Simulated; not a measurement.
# The crystal structure of LaMg

LaMg in the orthorhombic space group Pmma, with a = 5.628 Å, b = 3.979 Å and c = 5.628 Å. Cell and atoms were relaxed with r²SCAN.

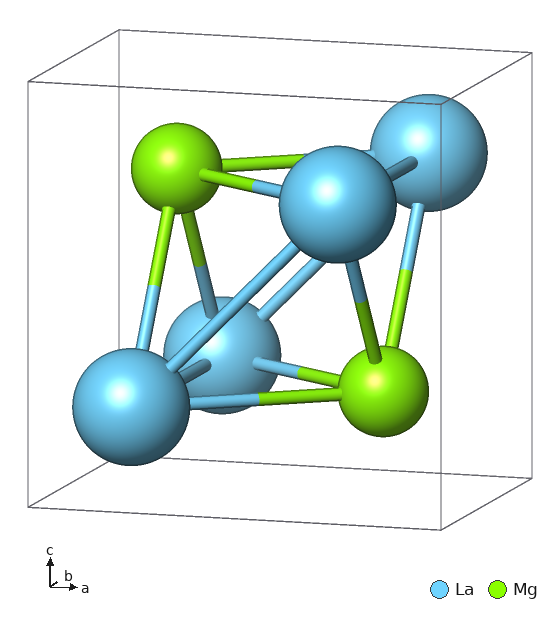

An atom on a face belongs half to this cell, one on an edge a quarter and one at a corner an eighth, since the neighbouring cells share it. That gives:

```
element      place  drawn  share of each  atoms
     La  on a face      4            1/2      2
     Mg     inside      2              1      2
```

So the cell holds 2 La and 2 Mg, which is two formula units of LaMg.

Its volume is 126.03 Å³ and the atoms in it weigh 326.42 u, so the density is 326.42 × 1.6605 / 126.03 = 4.30 g/cm³.

Whether LaMg takes this structure at room conditions isn't tested here.

Cost of the run (cell relaxation, r2SCAN, LaMg, 4 atoms, k-mesh 7×10×7, cutoff 500 eV): 39 s of wall time on 4 threads of Intel Xeon 6975P-C (Granite Rapids), shared host.
